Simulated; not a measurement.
## Molecular dynamics, with input and output: C2H7ClSi (part 1 of 2)

C2H7ClSi, SMILES C[SiH2]CCl, computed with RKS revPBE/def2-SVP.

The geometry comes from this level: PBE0-D4/def2-TZVP. Figures and captions count atoms from 1; the log counts them from 0 in places.

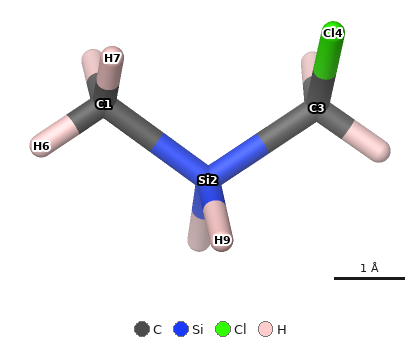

Figure 1. The input geometry (stick view, seen at a tilt; atoms are numbered from 1 in the order of the input). Bond lengths as drawn: C–Cl 1.79 Å, C–H 1.09 Å, C–Si 1.86 to 1.89 Å and H–Si 1.49 Å.

The input:
```yaml
crystal:
  periodic: [false, false, false]
  atoms:
    - {symbol: C, position_ang: [-1.083245, 1.135073, 0.096037]}
    - {symbol: Si, position_ang: [0.325573, 0.192344, -0.679322]}
    - {symbol: C, position_ang: [0.930804, -1.177946, 0.468294]}
    - {symbol: Cl, position_ang: [-0.405246, -2.311211, 0.827858]}
    - {symbol: H, position_ang: [-0.768232, 1.613341, 1.026527]}
    - {symbol: H, position_ang: [-1.445819, 1.913309, -0.579214]}
    - {symbol: H, position_ang: [-1.913028, 0.461878, 0.320806]}
    - {symbol: H, position_ang: [1.488494, 1.090368, -0.935693]}
    - {symbol: H, position_ang: [-0.086424, -0.430836, -1.964378]}
    - {symbol: H, position_ang: [1.736250, -1.758787, 0.017951]}
    - {symbol: H, position_ang: [1.286273, -0.784635, 1.421735]}
basis:
  gaussian: {orbitals: def2-SVP}
hamiltonian: {xc: {name: revPBE}}
md: {timestep: 1 fs, n_steps: 30, ensemble: nvt_langevin, temperature: 300, initial_velocities: maxwell_boltzmann, friction: 0.01, seed: 223}
```

Launch command:
```bash
dft run in.yaml --threads 4 --pin off --events-out ev --progress --plain --max-ram 10444MiB
```

What the program printed:
```
Functional definition: revPBE
  name "revPBE"
  cite "Zhang & Yang, Phys. Rev. Lett. 80, 890 (1998) doi:10.1103/PhysRevLett.80.890"
  cite "Perdew, Burke & Ernzerhof, Phys. Rev. Lett. 77, 3865 (1996) doi:10.1103/PhysRevLett.77.3865"
  parameter kappa = 1.245
  parameter beta = 0.06672455060314922
  exchange = pbe_x(kappa = kappa, mu = beta*pi^2/3)
  correlation = pbe_c(beta = beta)
1113 factors; their error is unknown
mean field evaluation 1: about -22566.3490 eV, gradient 6.3e1 eV
mean field evaluation 2: about -22553.1191 eV, gradient 8.9e1 eV
mean field evaluation 4: about -22576.0357 eV, gradient 4.6e0 eV
mean field evaluation 8: about -22576.0873 eV, gradient 2.4e-1 eV
mean field evaluation 16: about -22576.0230 eV, gradient 1.9e-4 eV
mean field -22576.02301766 eV, -829.6535433211 hartree, gradient 6.8e-5 eV, S^2 0.000000; 0 other end points of the search recorded, 0 dependent functions left out
the calculation of the forces begins
reference -22576.02306228 eV, -829.6535449606 hartree; 25, 25 occupied and 74, 74 virtual orbitals, 1113 factors
md step     0: t =     0.00 fs  T =   272.7 K  F+E_penalty+E_count = -22576.02301766 eV  E_kin = 0.387780 eV  (27 SCF iters)
these checks for a lower state are left out or cut short: starts, cluster_reference, orbital_swaps, neighbouring_geometries, increment
1113 factors; their error is unknown
mean field -22575.98476698 eV, -829.6521376343 hartree, gradient 2.1e-5 eV, S^2 0.000000; 0 other end points of the search recorded, 0 dependent functions left out
the calculation of the forces begins
reference -22575.98481147 eV, -829.6521392692 hartree; 25, 25 occupied and 74, 74 virtual orbitals, 1113 factors
md step     1: t =     1.00 fs  T =   274.4 K  F+E_penalty+E_count = -22575.98476698 eV  E_kin = 0.390215 eV  (29 SCF iters)
[... from here on the SCF iterations and repeated set-up lines of each step are left out, up to the last step ...]
md step     2: t =     2.00 fs  T =   250.8 K  F+E_penalty+E_count = -22575.92077674 eV  E_kin = 0.356631 eV  (29 SCF iters)
md step     3: t =     3.00 fs  T =   213.6 K  F+E_penalty+E_count = -22575.88369915 eV  E_kin = 0.303723 eV  (29 SCF iters)
md step     4: t =     4.00 fs  T =   184.5 K  F+E_penalty+E_count = -22575.86154033 eV  E_kin = 0.262281 eV  (29 SCF iters)
md step     5: t =     5.00 fs  T =   165.1 K  F+E_penalty+E_count = -22575.81825430 eV  E_kin = 0.234686 eV  (29 SCF iters)
md step     6: t =     6.00 fs  T =   133.5 K  F+E_penalty+E_count = -22575.76446869 eV  E_kin = 0.189851 eV  (29 SCF iters)
md step     7: t =     7.00 fs  T =   128.0 K  F+E_penalty+E_count = -22575.74172173 eV  E_kin = 0.181997 eV  (29 SCF iters)
md step     8: t =     8.00 fs  T =   138.2 K  F+E_penalty+E_count = -22575.77079111 eV  E_kin = 0.196484 eV  (29 SCF iters)
md step     9: t =     9.00 fs  T =   181.7 K  F+E_penalty+E_count = -22575.82135524 eV  E_kin = 0.258400 eV  (29 SCF iters)
md step    10: t =    10.00 fs  T =   226.8 K  F+E_penalty+E_count = -22575.85310457 eV  E_kin = 0.322533 eV  (29 SCF iters)
md step    11: t =    11.00 fs  T =   228.2 K  F+E_penalty+E_count = -22575.83571286 eV  E_kin = 0.324518 eV  (29 SCF iters)
md step    12: t =    12.00 fs  T =   203.3 K  F+E_penalty+E_count = -22575.77419820 eV  E_kin = 0.289017 eV  (29 SCF iters)
md step    13: t =    13.00 fs  T =   185.6 K  F+E_penalty+E_count = -22575.74950768 eV  E_kin = 0.263904 eV  (29 SCF iters)
md step    14: t =    14.00 fs  T =   213.1 K  F+E_penalty+E_count = -22575.80796923 eV  E_kin = 0.303016 eV  (29 SCF iters)
md step    15: t =    15.00 fs  T =   251.3 K  F+E_penalty+E_count = -22575.86259250 eV  E_kin = 0.357274 eV  (29 SCF iters)
md step    16: t =    16.00 fs  T =   238.3 K  F+E_penalty+E_count = -22575.84255267 eV  E_kin = 0.338807 eV  (29 SCF iters)
md step    17: t =    17.00 fs  T =   210.6 K  F+E_penalty+E_count = -22575.78434344 eV  E_kin = 0.299445 eV  (29 SCF iters)
md step    18: t =    18.00 fs  T =   169.9 K  F+E_penalty+E_count = -22575.75354361 eV  E_kin = 0.241575 eV  (28 SCF iters)
md step    19: t =    19.00 fs  T =   182.6 K  F+E_penalty+E_count = -22575.77013015 eV  E_kin = 0.259648 eV  (29 SCF iters)
md step    20: t =    20.00 fs  T =   210.1 K  F+E_penalty+E_count = -22575.81201683 eV  E_kin = 0.298724 eV  (29 SCF iters)
md step    21: t =    21.00 fs  T =   235.9 K  F+E_penalty+E_count = -22575.85488991 eV  E_kin = 0.335448 eV  (29 SCF iters)
md step    22: t =    22.00 fs  T =   243.6 K  F+E_penalty+E_count = -22575.87261592 eV  E_kin = 0.346299 eV  (29 SCF iters)
md step    23: t =    23.00 fs  T =   235.4 K  F+E_penalty+E_count = -22575.87583344 eV  E_kin = 0.334640 eV  (29 SCF iters)
md step    24: t =    24.00 fs  T =   272.8 K  F+E_penalty+E_count = -22575.91001341 eV  E_kin = 0.387900 eV  (29 SCF iters)
md step    25: t =    25.00 fs  T =   280.6 K  F+E_penalty+E_count = -22575.94376982 eV  E_kin = 0.398973 eV  (29 SCF iters)
md step    26: t =    26.00 fs  T =   273.5 K  F+E_penalty+E_count = -22575.91865710 eV  E_kin = 0.388884 eV  (29 SCF iters)
md step    27: t =    27.00 fs  T =   222.1 K  F+E_penalty+E_count = -22575.84362431 eV  E_kin = 0.315817 eV  (29 SCF iters)
md step    28: t =    28.00 fs  T =   184.6 K  F+E_penalty+E_count = -22575.77769869 eV  E_kin = 0.262486 eV  (29 SCF iters)
md step    29: t =    29.00 fs  T =   177.8 K  F+E_penalty+E_count = -22575.76752166 eV  E_kin = 0.252826 eV  (29 SCF iters)
these checks for a lower state are left out or cut short: starts, cluster_reference, orbital_swaps, neighbouring_geometries, increment
1113 factors; their error is unknown
mean field -22575.79388949 eV, -829.6451230160 hartree, gradient 2.4e-5 eV, S^2 0.000000; 0 other end points of the search recorded, 0 dependent functions left out
the calculation of the forces begins
reference -22575.79393406 eV, -829.6451246539 hartree; 25, 25 occupied and 74, 74 virtual orbitals, 1113 factors
1113 factors; their error is unknown
mean field evaluation 256: about -22575.8618 eV, gradient 2.5e-1 eV
mean field -22575.79388949 eV, -829.6451230160 hartree, gradient 2.4e-5 eV, S^2 0.000000; 1 other end points of the search recorded, 0 dependent functions left out
the calculation of the forces begins
reference -22575.79393406 eV, -829.6451246539 hartree; 25, 25 occupied and 74, 74 virtual orbitals, 1113 factors
md step    30: t =    30.00 fs  T =   197.0 K  F+E_penalty+E_count = -22575.79388949 eV  E_kin = 0.280162 eV  (28 SCF iters)
```

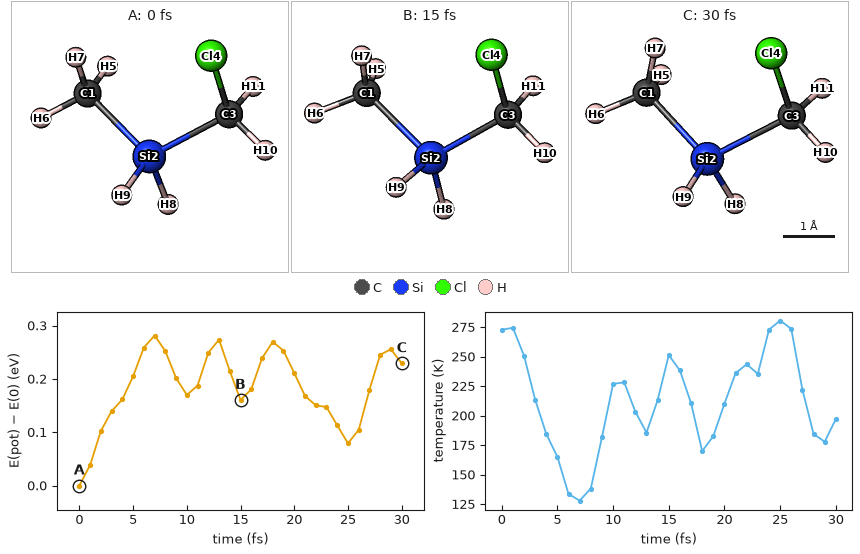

Figure 2. Frames of the molecular dynamics (ball-and-stick, seen at a tilt) above the curves, on which the letters mark them. The trajectory kept here has 31 frames over 30 fs. The temperature starts at 273 K, ranges from 128 to 281 K and averages 224 K over the second half. The potential energy ends 0.229 eV above its first value. After an unweighted best fit of the last frame on the first, the root-mean-square displacement is 0.20 Å, and H6 has moved furthest (0.35 Å).

```
Total energy: -22575.79393406 eV, -829.6451246539 hartree
Atom 0 at    -1.140927     1.128189     0.040357 Å, force    -0.226265    -1.592712     0.768886 eV/Å
Atom 1 at     0.365248     0.295107    -0.713491 Å, force     0.102708    -1.730150     0.909400 eV/Å
Atom 2 at     1.006738    -1.129888     0.503511 Å, force    -1.018923    -0.256564    -0.186648 eV/Å
Atom 3 at    -0.422708    -2.356030     0.804461 Å, force     0.810626     0.663228    -0.056354 eV/Å
Atom 4 at    -0.815920     1.814071     0.843338 Å, force    -0.220799     0.351405    -0.119686 eV/Å
Atom 5 at    -1.716229     1.581314    -0.779310 Å, force    -0.392023     0.368261     0.186935 eV/Å
Atom 6 at    -1.727600     0.260285     0.557897 Å, force     0.569433     1.238320    -0.870855 eV/Å
Atom 7 at     1.597567     1.076973    -0.810440 Å, force     0.527669     0.781042    -0.329149 eV/Å
Atom 8 at     0.046705    -0.423875    -2.002962 Å, force     0.036188     0.206694     0.011828 eV/Å
Atom 9 at     1.794654    -1.732081     0.021754 Å, force     0.109517    -0.125036    -0.150581 eV/Å
Atom 10 at     1.398379    -0.830675     1.503705 Å, force    -0.298132     0.095512    -0.163777 eV/Å
Dipole moment:     0.156019     0.359537    -0.033764 e Å
```

Trajectory as extended XYZ (Å, eV, eV/Å), 19 of the 31 frames kept, from step=0 to step=30:
```
11
Properties=species:S:1:pos:R:3:forces:R:3 step=0 time_fs=0.0 energy=-22576.02302 temperature=272.7
C    -1.0832    1.1351    0.0960    0.0451  -0.0154  -0.0546
Si    0.3256    0.1923   -0.6793    0.1171   0.0703  -0.1766
C     0.9308   -1.1779    0.4683   -0.1064   0.0492  -0.0816
Cl   -0.4052   -2.3112    0.8279   -0.5213  -0.4877   0.1664
H    -0.7682    1.6133    1.0265    0.1523   0.2574   0.4851
H    -1.4458    1.9133   -0.5792   -0.2030   0.4155  -0.3406
H    -1.9130    0.4619    0.3208   -0.4280  -0.3409   0.1245
H     1.4885    1.0904   -0.9357    0.2675   0.2249  -0.0824
H    -0.0864   -0.4308   -1.9644   -0.0902  -0.1307  -0.3137
H     1.7363   -1.7588    0.0180    0.5058  -0.2854  -0.2422
H     1.2863   -0.7846    1.4217    0.2611   0.2428   0.5156
11
Properties=species:S:1:pos:R:3:forces:R:3 step=2 time_fs=2.0 energy=-22575.92078 temperature=250.8
C    -1.0967    1.1315    0.0961    1.5157   1.5923  -0.7828
Si    0.3329    0.1950   -0.6742    0.3772   0.7421  -0.1330
C     0.9116   -1.1806    0.4676    1.3406  -0.1102  -0.1512
Cl   -0.4020   -2.3117    0.8270   -0.5876  -0.5661   0.2236
H    -0.7843    1.6094    1.0378    0.0708   0.3752   0.0873
H    -1.4714    1.8806   -0.6447    0.0172  -0.0701   0.4086
H    -1.8573    0.4602    0.3416   -1.9219  -1.5866   0.4404
H     1.5168    1.1399   -0.9624   -0.3338  -0.3399   0.0818
H    -0.1188   -0.4409   -1.9267   -0.0768  -0.1849  -0.5441
H     1.7644   -1.7408    0.0013   -0.3311   0.0553   0.0688
H     1.3280   -0.7827    1.4086   -0.0702   0.0928   0.3005
11
Properties=species:S:1:pos:R:3:forces:R:3 step=3 time_fs=3.0 energy=-22575.88370 temperature=213.6
C    -1.1023    1.1314    0.0950    1.2652   1.4370  -0.6655
Si    0.3372    0.1965   -0.6721    0.4005   0.9768  -0.2310
C     0.9024   -1.1821    0.4669    2.0587  -0.0864  -0.0132
Cl   -0.4008   -2.3121    0.8270   -0.6282  -0.6042   0.2508
H    -0.7903    1.6116    1.0451   -0.0196   0.3459  -0.1768
H    -1.4827    1.8660   -0.6712    0.0644  -0.2141   0.6780
H    -1.8531    0.4375    0.3558   -1.5679  -1.2667   0.2918
H     1.5284    1.1673   -0.9758   -0.5659  -0.5879   0.1547
H    -0.1369   -0.4501   -1.9136   -0.0279  -0.1475  -0.5381
H     1.7767   -1.7360   -0.0040   -0.6848   0.1891   0.1919
H     1.3479   -0.7792    1.4064   -0.2944  -0.0421   0.0574
11
Properties=species:S:1:pos:R:3:forces:R:3 step=5 time_fs=5.0 energy=-22575.81825 temperature=165.1
C    -1.1085    1.1343    0.0901   -0.1701  -0.2494   0.2950
Si    0.3461    0.1994   -0.6687    0.1205   1.0987  -0.6144
C     0.8882   -1.1860    0.4639    2.9303   0.1570   0.3584
Cl   -0.3990   -2.3143    0.8266   -0.6967  -0.6693   0.2905
H    -0.8081    1.6267    1.0533   -0.1586   0.2147  -0.5586
H    -1.4975    1.8359   -0.6989   -0.0295  -0.1326   0.7178
H    -1.8828    0.3700    0.3844    0.1944   0.4459  -0.3740
H     1.5321    1.2116   -0.9915   -0.7450  -0.8752   0.2237
H    -0.1733   -0.4712   -1.9076    0.1732   0.0677  -0.2461
H     1.7853   -1.7250   -0.0086   -0.9534   0.2083   0.2386
H     1.3770   -0.7720    1.4031   -0.6651  -0.2659  -0.3308
11
Properties=species:S:1:pos:R:3:forces:R:3 step=7 time_fs=7.0 energy=-22575.74172 temperature=128.0
C    -1.1143    1.1377    0.0856   -0.6604  -1.6496   1.1240
Si    0.3561    0.2034   -0.6654   -0.5557   0.9518  -0.8927
C     0.8823   -1.1874    0.4596    2.6941   0.5256   0.7948
Cl   -0.3991   -2.3169    0.8259   -0.6884  -0.6719   0.2704
H    -0.8342    1.6490    1.0445   -0.1612   0.1696  -0.5445
H    -1.5135    1.8013   -0.6966   -0.3158   0.3293   0.1759
H    -1.9068    0.3194    0.4013    1.0880   1.3734  -0.7063
H     1.5098    1.2234   -0.9892   -0.5326  -0.8066   0.1694
H    -0.2125   -0.4789   -1.9098    0.4020   0.2585   0.0621
H     1.7693   -1.7035   -0.0020   -0.5099  -0.1615  -0.0251
H     1.3775   -0.7682    1.4010   -0.7601  -0.3185  -0.4279
```

The run behind this (11 atoms in its input) took 25 s on 4 threads of Arm Neoverse V2. The host was shared, so the time is rough. The program was a development build.
